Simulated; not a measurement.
# Phonons of CdNi3N (Pm-3m) against volume

Aim: how the phonons of CdNi3N (Pm-3m) shift with volume, and the thermal expansion that follows.

Calculated with an electronic-structure code; DFT PBEsol, scalar-relativistic, plane waves, PAW; PAW set soft_1.

**1. Set-up**

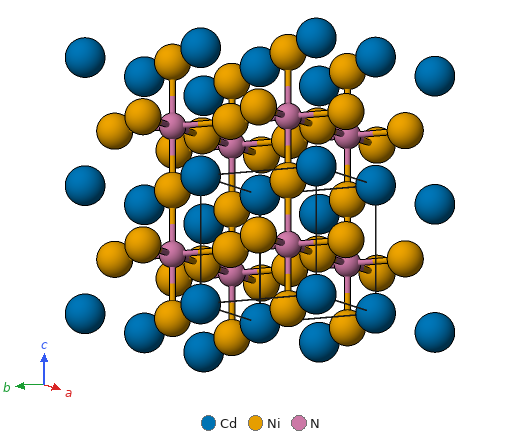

The cell as given, from a free direction (cadmium blue, nickel orange, nitrogen pink). 2×2×2 cells are drawn. Some periodic images of atoms are drawn too.

As a file:

```cif
data_structure
_symmetry_space_group_name_H-M 'Pm-3m'
_symmetry_Int_Tables_number 221
_cell_length_a 3.7970
_cell_length_b 3.7970
_cell_length_c 3.7970
_cell_angle_alpha 90.000
_cell_angle_beta 90.000
_cell_angle_gamma 90.000
_cell_volume 54.74
loop_
_atom_site_label
_atom_site_type_symbol
_atom_site_symmetry_multiplicity
_atom_site_Wyckoff_symbol
_atom_site_fract_x
_atom_site_fract_y
_atom_site_fract_z
_atom_site_occupancy
Cd1 Cd 1 a 0.00000 0.00000 0.00000 1
Ni1 Ni 3 c 0.00000 0.50000 0.50000 1
N1 N 1 b 0.50000 0.50000 0.50000 1
```

**2. Response at finite wavevector**

The cell comes from relaxations at this level that are not shown. Stability and thermal properties need the whole zone. Linear response on a 2×2×2 q mesh gives force constants as far as a supercell of that size would.

File input.yaml:

```yaml
crystal:
  lattice:
    - [3.7969817204, 0.0, 0.0]
    - [0.0, 3.7969817204, 0.0]
    - [0.0, 0.0, 3.7969817204]
  atoms:
    - { symbol: Cd, position: [0.0, 0.0, 0.0] }
    - { symbol: Ni, position: [0.0, 0.5, 0.5] }
    - { symbol: Ni, position: [0.5, 0.0, 0.5] }
    - { symbol: Ni, position: [0.5, 0.5, 0.0] }
    - { symbol: "N", position: [0.5, 0.5, 0.5] }
kpoints:
  mp_grid: { grid: [12, 12, 12] }
hamiltonian:
  xc: pbesol
  pseudopotentials: { kind: paw, paw: { folder: soft_1 }, xc_functional: pbe }
scf:
  occupations: { method: methfessel_paxton, width: 0.2 }
output:
  eigenvalues: true
phonons:
  method: dfpt
  qmesh: [2, 2, 2]
  temperatures: { t_max: 1000, t_step: 50 }
  qpath:
    path:
      - [[0.0, 0.0, 0.0], [0.0, 0.5, 0.0], [0.5, 0.5, 0.0], [0.0, 0.0, 0.0], [0.5, 0.5, 0.5], [0.0, 0.5, 0.0]]
      - [[0.5, 0.5, 0.5], [0.5, 0.5, 0.0]]
    npoints: 10
```

Run with:

```
$ dft run input.yaml --threads 4 --pin off --max-ram 10240MiB --backend cpu --events-out ev --progress --plain --runs-dir out
```

Numbers of over 12 decimals in the logs are rounded to 6 here.

The log of the run:

```text
Engine: dft, aarch64-unknown-linux-gnu
Pseudopotentials: kind: paw
Pseudopotential: Cd, paw, valence charge 20, recommended cutoff 420 eV (normal), soft_1/Cd.paw
Pseudopotential: Ni, paw, valence charge 18, recommended cutoff 420 eV (normal), soft_1/Ni.paw
Pseudopotential: N, paw, valence charge 5, recommended cutoff 420 eV (normal), soft_1/N.paw
Functional definition: PBEsol
  exchange = pbesol_x
  correlation = pbesol_c
Crystal: 5 atoms, lattice volume = 54.741 Å³
Basis set: ecut = 420 eV, 1045 PW (Γ), exchange–correlation on 54×54×54 points (8 copies of the dense FFT grid, shifted against one another)
Bands: 48, of which v1, the nominal top of the filled ones, is band 40 counted from 1 (39 counted from 0)
Symmetry: 48 space group operations
k-points: 84 of 1728
Non-local potential: Cd, projectors of the file, l = 0: 3, l = 1: 2, l = 2: 2, l = 3: 1
Non-local potential: Ni, projectors of the file, l = 0: 3, l = 1: 2, l = 2: 3, l = 3: 1
Non-local potential: N, projectors of the file, l = 0: 2, l = 1: 2, l = 2: 1
PAW form: soft (Blöchl's): semilocal exchange-correlation on the pseudo side does not see the compensation charge
PAW frozen core: Cd, regenerated for the run's functional, and the local potential with it (the file was generated under x = pbe(κ = 0.804, μ = 0.219515), c = pbe(β = 0.066725))
PAW frozen core: Ni, regenerated for the run's functional, and the local potential with it (the file was generated under x = pbe(κ = 0.804, μ = 0.219515), c = pbe(β = 0.066725))
PAW frozen core: N, regenerated for the run's functional, and the local potential with it (the file was generated under x = pbe(κ = 0.804, μ = 0.219515), c = pbe(β = 0.066725))
PAW one-centre angular grid: Cd, 590 points (default); XC on 64 Gauss nodes
PAW one-centre angular grid: Ni, 590 points (default); XC on 64 Gauss nodes
PAW one-centre angular grid: N, 110 points (default); XC on 64 Gauss nodes
Initial density: superposition of atomic densities (chi_scale 0.1, normalization cell, long waves kept (reshape's long-wave potential 0.01 eV rms))
Initial wavefunctions: pseudopotential atomic-orbital guess
Functional: x = pbesol(κ = 0.804, μ = 0.123457), c = pbesol(β = 0.046)
SCF iter   1: F=—  HF=-25979.378728 eV  |F-HF|=—  |Δ(HF+E_count)|=         —  Δρ=1.12e-1  dr2=5.22e0  ethr=3.10e-3  ⟨swp⟩=5.7  Hψ=12681  notcnv=0
preconditioner: auto → Kerker (q_TF=auto, 2.900 Å⁻¹)  [metal: Δε(μ)=0.011 eV  Ē_g=10.371 eV  σ=0.200 eV  W_gap=0.04  n_scr=26 (ndim 8)  ℏωp=34.4 eV  f_vac=0.000  D(μ)=2.18/eV (n_scr^D=18)]
SCF iter   2: F=—  HF=-25978.597344 eV  |F-HF|=—  |Δ(HF+E_count)|=   7.81e-1  S|Δr|=    0.00e0  Δρ=4.86e-2  dr2=1.18e0  ethr=3.10e-3  ⟨swp⟩=2.1  Hψ=5683  notcnv=0  defer=208
SCF iter   3: F=—  HF=-25978.310985 eV  |F-HF|=—  |Δ(HF+E_count)|=   2.86e-1  S|Δr|=    0.00e0  Δρ=1.62e-2  dr2=1.67e-1  ethr=1.50e-3  ⟨swp⟩=2.0  Hψ=5479  notcnv=0  defer=208
SCF iter   4: F=—  HF=-25978.281106 eV  |F-HF|=—  |Δ(HF+E_count)|=   2.99e-2  S|Δr|=    0.00e0  Δρ=4.73e-3  dr2=7.12e-3  ethr=2.11e-4  ⟨swp⟩=1.0  Hψ=4716  notcnv=0  defer=202
SCF iter   5: F=—  HF=-25978.281731 eV  |F-HF|=—  |Δ(HF+E_count)|=   6.25e-4  S|Δr|=    0.00e0  Δρ=9.47e-4  dr2=5.70e-4  ethr=9.01e-6  ⟨swp⟩=2.0  Hψ=7154  notcnv=0  defer=202
SCF iter   6: F=—  HF=-25978.281559 eV  |F-HF|=—  |Δ(HF+E_count)|=   1.72e-4  S|Δr|=    0.00e0  Δρ=3.22e-4  dr2=5.07e-5  ethr=7.21e-7  ⟨swp⟩=2.0  Hψ=5664  notcnv=0  defer=202
SCF iter   7: F=—  HF=-25978.281569 eV  |F-HF|=—  |Δ(HF+E_count)|=   9.94e-6  S|Δr|=    0.00e0  Δρ=1.04e-4  dr2=8.31e-6  ethr=6.42e-8  ⟨swp⟩=2.5  Hψ=6768  notcnv=0  defer=202
SCF iter   8: F=—  HF=-25978.281551 eV  |F-HF|=—  |Δ(HF+E_count)|=   1.80e-5  S|Δr|=    0.00e0  Δρ=3.57e-5  dr2=5.33e-7  ethr=1.05e-8  ⟨swp⟩=2.0  Hψ=5245  notcnv=0  defer=202
SCF iter   9: F=—  HF=-25978.281553 eV  |F-HF|=—  |Δ(HF+E_count)|=   1.50e-6  S|Δr|=    0.00e0  Δρ=1.51e-5  dr2=1.30e-7  ethr=6.74e-10  ⟨swp⟩=2.0  Hψ=6109  notcnv=0  defer=202
SCF iter  10: F=—  HF=-25978.281553 eV  |F-HF|=—  |Δ(HF+E_count)|=   3.66e-8  S|Δr|=    0.00e0  Δρ=2.51e-6  dr2=3.95e-9  ethr=1.65e-10  ⟨swp⟩=2.0  Hψ=5451  notcnv=0  defer=202
SCF iter  11: F=—  HF=-25978.281553 eV  |F-HF|=—  |Δ(HF+E_count)|=   1.31e-9  S|Δr|=    0.00e0  Δρ=1.28e-6  dr2=1.03e-9  ethr=5.00e-12  ⟨swp⟩=2.0  Hψ=7046  notcnv=0  defer=202
SCF iter  12: F=—  HF=-25978.281553 eV  |F-HF|=—  |Δ(HF+E_count)|=  1.46e-10  S|Δr|=    0.00e0  Δρ=4.48e-7  dr2=9.93e-11  ethr=1.31e-12  ⟨swp⟩=2.0  Hψ=4556  notcnv=0  defer=202
SCF iter  13: F=—  HF=-25978.281553 eV  |F-HF|=—  |Δ(HF+E_count)|=  3.27e-11  S|Δr|=    0.00e0  Δρ=1.62e-7  dr2=1.51e-11  ethr=1.00e-12  ⟨swp⟩=1.0  Hψ=3825  notcnv=0  defer=202
SCF iter  14: F=-25978.281553 eV  HF=-25978.281553 eV  |F-HF|=0.00e0  |Δ(HF+E_count)|=  3.64e-12  S|Δr|=    0.00e0  Δρ=3.58e-8  dr2=5.34e-13  ethr=1.00e-12  ⟨swp⟩=10.6  Hψ=20620  notcnv=0
SCF 1 converged in 14 iterations: F = -25978.281553 eV  dr2 = 5.34e-13
  greatest PAW one-centre occupation: 1.001 electrons in one spin orbital (limit 2), on the Ni atom at site 1 (counted from 0), in its partial waves of l = 1
phonons: the bands overlap, so this run is a metal and interpolates without the dipole-dipole term. If the crystal is really an insulator or semiconductor, its LO-TO splitting is missing
NSCF: frozen V_eff on 84 k-points
WARN: eigensolver did not converge (k=62): 1 band(s) unlocked after 20 sweeps at ethr=1.66e-12 eV (storage-precision floor; scheduled 1.00e-12 eV) (lowest unlocked band 47, counted from 0; max residual 6.32e-5 eV among the unlocked bands, 6.32e-5 eV over every band; other slots of this pass that fall short are told together in one closing line; warning suppressed until the next SCF loop or pass starts)
WARN: eigensolver did not converge in 2 slots of this pass, the one above among them; of largest residual over every band (k=62): 1 band(s) unlocked (lowest unlocked band 47, counted from 0; max residual 6.32e-5 eV among the unlocked bands, 6.32e-5 eV over every band); of lowest unlocked band (k=62): band 47
NSCF: frozen V_eff on 343 k-points
DFPT response loops at q = (0, 0, 0) (fractional): preconditioner auto → Kerker (q_TF=auto, 2.900 Å⁻¹) (partly filled bands, converged f_vac=0.000); β = 1.00, the filter's whole step (`scf.mixing.beta` (0.50) is not read by the response loops under this deck's `scf.mixing.preconditioner`; to damp them name `kerker` or `kerker_dos`, under which they read `scf.mixing.beta`, and type it under 1.00, their step now; both keys bind the ground state too); Broyden in place of MSR1
NSCF: frozen V_eff on 686 k-points
DFPT response loops at q = (0, 0, -0.5) (fractional): mixed as the last ones told, above
NSCF: frozen V_eff on 686 k-points
DFPT response loops at q = (0, -0.5, -0.5) (fractional): mixed as the last ones told, above
NSCF: frozen V_eff on 686 k-points
DFPT response loops at q = (-0.5, -0.5, -0.5) (fractional): mixed as the last ones told, above
SCF converged after 14 iterations
Stability not checked: this state was not tested for a lower state beside it, because cold or Methfessel-Paxton smearing, or corrected tetrahedra, fill the levels in a way that the test cannot read (fill_not_monotonic; see scf.lower_state_search)
Free energy (F): -25978.281553 eV
Harris-Foulkes:  -25978.281553 eV  (|F-HF|=0.00e0)
Internal energy: -25978.291771 eV  (E = F + TS)
E sigma→0 (E₀):  -25978.284107 eV
Entropy (-TS):   0.010218 eV (2.044 meV/atom)
Fermi energy:    18.008098 eV
--- Per-component energies (eV) ---
  E_band       = -1142.387970
  E_kinetic    = 1594.474057
  E_local      = -11255.540164  (includes V_loc(G=0)·N_el)
  E_nonlocal   = -184.764953
  E_hartree    = 5893.266807
  E_xc         = -552.606105
  E_vxc        = -709.158828  (∫ρ·V_xc dr)
  E_paw        = -9022.593517  (= ΣΔE_a)
  E_vpaw       = -2373.935561  (= ΣTr[D̂ρ^β])
  E_aug_tail   = 0.003832  (compensation charges beyond the density's cutoff)
  E_ewald      = -12451.493656
  E_core_change = 0.961927  (= ΣΔE_core)
  E_smearing   = 0.010218  (= −TS)
  E_closure    = -0.000000  (closes the sum)
  Σ components = -25978.281553   (vs F -25978.281553, Δ=0.00e0)
--- Band table (eV; the first three rows and the last of 84) ---
  k-point 0: bands = [... 36 lower, 17.3796, 17.3796, 17.3796, 17.6045, 19.4638, 21.8793, 21.8793, 21.8793, ... 4 higher]
  k-point 1: bands = [... 36 lower, 17.3797, 17.3830, 17.3830, 17.5792, 19.5134, 21.4854, 21.9750, 21.9750, ... 4 higher]
  k-point 2: bands = [... 36 lower, 17.3798, 17.3939, 17.3939, 17.5047, 19.6523, 20.8327, 22.2343, 22.2343, ... 4 higher]
  k-point 83: bands = [... 36 lower, 17.0977, 17.4091, 17.4091, 17.4091, 19.1065, 19.1065, 19.1065, 21.2502, ... 4 higher]
--- Phonons (Γ-DFPT): 4 representative perturbations + reference (Σ response iterations 16) ---
  ASR residual: 1.199e-5 → 0.000e0 eV/Å²; symmetrization residual: 4.734e-6 eV/Å²
  ASR residual per site (eV/Å²): 4.58e-6 1.19e-5 1.19e-5 1.19e-5 1.20e-5
  Γ frequencies (cm⁻¹): 0.00 0.00 0.00 151.95 151.95 151.95 178.99 178.99 178.99 230.50 230.50 230.50 524.54 524.54 524.54
--- Phonons (arbitrary-q DFPT): 4 irreducible q on the 2×2×2 mesh ---
  q = [0.0000, 0.0000, 0.0000] (star 1, of the zone-centre solve; hermiticity 6.76e-7, symmetrization 2.82e-12): -0.00 -0.00 0.00 151.95 151.95 151.95 178.99 178.99 178.99 230.50 230.50 230.50 524.54 524.54 524.54
  q = [0.0000, 0.0000, -0.5000] (star 3, 9 solved perturbations in 2646 linear systems a pass and spin channel, the states on 343 of 1728 k-point pairs; hermiticity 1.85e-7, symmetrization 2.45e-12): 100.42 100.42 119.96 119.96 140.35 148.55 178.19 189.74 189.74 198.23 198.23 259.96 526.06 526.06 591.17
  q = [0.0000, -0.5000, -0.5000] (star 3, 9 solved perturbations in 2646 linear systems a pass and spin channel, the states on 343 of 1728 k-point pairs; hermiticity 3.74e-7, symmetrization 3.54e-13): 88.47 88.47 127.83 127.83 142.32 149.01 156.41 177.46 189.48 189.48 217.13 298.35 522.29 580.86 580.86
  q = [-0.5000, -0.5000, -0.5000] (star 1, 4 solved perturbations in 931 linear systems a pass and spin channel, the states on 343 of 1728 k-point pairs; hermiticity 1.70e-7, symmetrization 9.48e-12): -58.09 -58.09 -58.09 157.99 157.99 157.99 193.94 193.94 193.94 226.14 226.14 333.21 588.55 588.55 588.55
  sum rule: each row above includes the acoustic sum rule's correction from the zone centre's row sums; it moved no ω² by more than (0.48 cm⁻¹)²
  mesh force constants: q→R imaginary residual 8.74e-18; ASR residual 1.199e-5 → 0.000e0 eV/Å²; symmetrization residual 1.776e-14 eV/Å²
  interpolated dispersion: 62 rows × 15 modes
  density of states and harmonic sums: on the 16×16×16 q-mesh, interpolated from the force constants of a 2×2×2 supercell (no non-analytic term)
  largest difference from the sums on the solved wave vectors: F 1.47e-1 eV, S 2.04e-4 and C_V 5.67e-5 eV/K
  zero-point energy: 0.223533 eV/cell   skipped modes (ω ≤ 0): 32, of them read as no rigid motion or as one in doubt: 29 (9.155e-2 modes/cell left out, lowest -58.09 cm⁻¹)   left out of the sums: 6.15e-3 of the cell's modes: C_V's classical limit lies that fraction below 3 k_B per atom; for a crystal, a wire or a layer, F and S can be off by more, and a phonons.interpolated_qmesh denser along its periods is the remedy for the sampling
```

Run time: 9.8 min. Hardware: 4 threads of Arm Neoverse V2, shared host; peak memory 2.4 GiB; 38 min of CPU time.

The column dr2 measures how far the density is from self-consistency, as an energy; F and HF (Harris–Foulkes) agree once it is small.

This run has no spin polarisation, although Ni can carry a moment.

Numbers from this step:

```yaml
volume_per_atom: 10.95 Å³
gap_on_the_k_mesh: 0 eV
sum_rule_residual_before_enforcement: 1.20e-5 eV/Å²
lowest_frequency_on_the_path: -58.09 cm⁻¹
point_group: m-3m
highest_frequency_on_the_path_or_at_a_solved_wavevector: 591.2 cm⁻¹
highest_optical_mode_at_the_zone_centre_no_lo_to_term: 524.5 cm⁻¹
lowest_optical_zone_centre_mode: 151.9 cm⁻¹
lowest_mode_on_the_q_mesh_acoustic_modes_at_gamma_apart: -58.09 cm⁻¹
```

Frequencies (cm⁻¹) solved at each irreducible wavevector; negative means imaginary. Frequencies by wavevector, by row:

```
q in reciprocal lattice units  star  mode 1  mode 2  mode 3  mode 4  mode 13  mode 14  mode 15
                        0 0 0     1       0       0       0   151.9    524.5    524.5    524.5
                     0 0 -0.5     3   100.4   100.4     120     120    526.1    526.1    591.2
                  0 -0.5 -0.5     3    88.5    88.5   127.8   127.8    522.3    580.9    580.9
               -0.5 -0.5 -0.5     1   -58.1   -58.1   -58.1     158    588.5    588.5    588.5
```

Symmetry leaves 4 wavevectors to solve. The lowest mode among them, the acoustic zeros apart, lies at q = (-0.5, -0.5, -0.5) and is imaginary, 58.1i cm⁻¹, so the energy falls along it.

**3. Relaxing at another volume, volume ratio 0.97**

The volume is scaled by 0.97 and held; symmetry leaves nothing to relax, so this is a single point. The modes can then be followed against volume.

input.yaml, the sections that differ from step 2:

```yaml
crystal:
  lattice:
    - [3.7586257473, 0.0, 0.0]
    - [0.0, 3.7586257473, 0.0]
    - [0.0, 0.0, 3.7586257473]
  atoms:
    - { symbol: Cd, position: [0.0, 0.0, 0.0] }
    - { symbol: Ni, position: [0.0, 0.5, 0.5] }
    - { symbol: Ni, position: [0.5, 0.0, 0.5] }
    - { symbol: Ni, position: [0.5, 0.5, 0.0] }
    - { symbol: "N", position: [0.5, 0.5, 0.5] }
output:
  forces: true
  stress: true
  eigenvalues: true
# kpoints, hamiltonian, scf: as in step 2
# phonons: removed
```

The log of the run:

```text
[...]
Crystal: 5 atoms, lattice volume = 53.099 Å³
Basis set: ecut = 420 eV, 1021 PW (Γ), exchange–correlation on 54×54×54 points (8 copies of the dense FFT grid, shifted against one another)
Bands: 48, of which v1, the nominal top of the filled ones, is band 40 counted from 1 (39 counted from 0)
Symmetry: 48 space group operations
[...]
k-points: 84 of 1728
[...]
k-point 0: bands = [... 36 lower, 18.0692, 18.0692, 18.0692, 18.2950, 20.3125, 22.6398, 22.6398, 22.6398, ... 4 higher]
  k-point 1: bands = [... 36 lower, 18.0693, 18.0727, 18.0727, 18.2684, 20.3610, 22.2555, 22.7400, 22.7400, ... 4 higher]
  k-point 2: bands = [... 36 lower, 18.0695, 18.0840, 18.0840, 18.1898, 20.4988, 21.6120, 23.0110, 23.0110, ... 4 higher]
  k-point 83: bands = [... 36 lower, 17.7703, 18.0944, 18.0944, 18.0944, 19.8850, 19.8850, 19.8850, 22.1206, ... 4 higher]
[key lines of the parts left out:]
SCF converged after 9 iterations
Free energy (F): -25978.247064 eV
Fermi energy:    18.723974 eV
P = ⅓ Tr σ = 6.9306 GPa (69.306 kbar)
```

Run time: 3.1 s. Hardware: 4 threads; peak memory 0.46 GiB.

This run has no spin polarisation although its electron count is odd.

This step gave:

```yaml
pressure: 6.931 GPa
volume_per_atom: 10.62 Å³
```

**4. Phonons at the other volume, volume ratio 0.97**

The phonons are repeated at this volume on the same k and q meshes.

Changes to input.yaml since step 3:

```diff
@@ -19,4 +19,11 @@
 output:
-  forces: true
-  stress: true
   eigenvalues: true
+phonons:
+  method: dfpt
+  qmesh: [2, 2, 2]
+  temperatures: { t_max: 1000, t_step: 50 }
+  qpath:
+    path:
+      - [[0.0, 0.0, 0.0], [0.0, 0.5, 0.0], [0.5, 0.5, 0.0], [0.0, 0.0, 0.0], [0.5, 0.5, 0.5], [0.0, 0.5, 0.0]]
+      - [[0.5, 0.5, 0.5], [0.5, 0.5, 0.0]]
+    npoints: 10
```

The log of the run:

```text
[...]
Crystal: 5 atoms, lattice volume = 53.099 Å³
Basis set: ecut = 420 eV, 1021 PW (Γ), exchange–correlation on 54×54×54 points (8 copies of the dense FFT grid, shifted against one another)
Bands: 48, of which v1, the nominal top of the filled ones, is band 40 counted from 1 (39 counted from 0)
Symmetry: 48 space group operations
k-points: 84 of 1728
[...]
SCF iter   1: F=—  HF=-25979.257929 eV  |F-HF|=—  |Δ(HF+E_count)|=         —  Δρ=1.08e-1  dr2=4.59e0  ethr=3.10e-3  ⟨swp⟩=5.5  Hψ=12651  notcnv=0
[...]
SCF iter  14: F=-25978.247064 eV  HF=-25978.247064 eV  |F-HF|=3.64e-12  |Δ(HF+E_count)|=  1.46e-11  S|Δr|=    0.00e0  Δρ=3.46e-8  dr2=4.54e-13  ethr=1.00e-12  ⟨swp⟩=10.4  Hψ=20618  notcnv=0
SCF 1 converged in 14 iterations: F = -25978.247064 eV  dr2 = 4.54e-13
[...]
NSCF: frozen V_eff on 84 k-points
[...]
SCF converged after 14 iterations
[...]
Free energy (F): -25978.247064 eV
[...]
Internal energy: -25978.257322 eV  (E = F + TS)
E sigma→0 (E₀):  -25978.249629 eV
Entropy (-TS):   0.010258 eV (2.052 meV/atom)
Fermi energy:    18.723972 eV
[...]
--- Band table (eV; the first three rows and the last of 84) ---
  k-point 0: bands = [... 36 lower, 18.0692, 18.0692, 18.0692, 18.2950, 20.3125, 22.6398, 22.6398, 22.6398, ... 4 higher]
  k-point 1: bands = [... 36 lower, 18.0693, 18.0726, 18.0726, 18.2683, 20.3610, 22.2555, 22.7400, 22.7400, ... 4 higher]
  k-point 2: bands = [... 36 lower, 18.0694, 18.0840, 18.0840, 18.1898, 20.4988, 21.6120, 23.0109, 23.0109, ... 4 higher]
  k-point 83: bands = [... 36 lower, 17.7702, 18.0943, 18.0943, 18.0943, 19.8850, 19.8850, 19.8850, 22.1205, ... 4 higher]
[...]
ASR residual: 1.461e-5 → 0.000e0 eV/Å²; symmetrization residual: 2.827e-6 eV/Å²
  ASR residual per site (eV/Å²): 4.35e-6 1.46e-5 1.46e-5 1.46e-5 3.36e-7
[...]
--- Phonons (arbitrary-q DFPT): 4 irreducible q on the 2×2×2 mesh ---
[...]
interpolated dispersion: 62 rows × 15 modes
[...]
```

The job ended after 9.6 min (4 threads; peak memory 2.4 GiB).

Numbers from this step:

- sum-rule residual before enforcement: 1.46e-5 eV/Å²
- lowest frequency on the path: -59.63 cm⁻¹
- highest frequency on the path or at a solved wavevector: 625.5 cm⁻¹
- highest optical mode at the zone centre (no LO-TO term): 563.6 cm⁻¹
- lowest optical zone-centre mode: 158.0 cm⁻¹
- lowest mode on the q mesh (acoustic modes at Γ apart): -59.63 cm⁻¹

Frequencies (cm⁻¹) solved at each irreducible wavevector; negative means imaginary. Frequencies by wavevector, by row:

```
q in reciprocal lattice units  star  mode 1  mode 2  mode 3  mode 4  mode 13  mode 14  mode 15
                        0 0 0     1       0       0       0     158    563.6    563.6    563.6
                     0 0 -0.5     3   104.9   104.9   124.9   124.9    565.9    565.9    625.5
                  0 -0.5 -0.5     3    90.8    90.8   137.5   137.5    562.1    615.2    615.2
               -0.5 -0.5 -0.5     1   -59.6   -59.6   -59.6   162.9    622.8    622.8    622.8
```

The highest optical mode at the zone centre (no LO-TO term) is 563.6 cm⁻¹, +39.1 cm⁻¹ against the base run.

(Part 1 of 2 ends here.)

[Logs are printed without paths, hosts, clocks, repeated set-up lines and the standing remarks that a program may print on its own settings, such as how far it seeks lower states.]

[Hosts, paths, dates, database ids (printed as entryN), source tags and the programs' standing remarks are cut or masked in the printed files.]
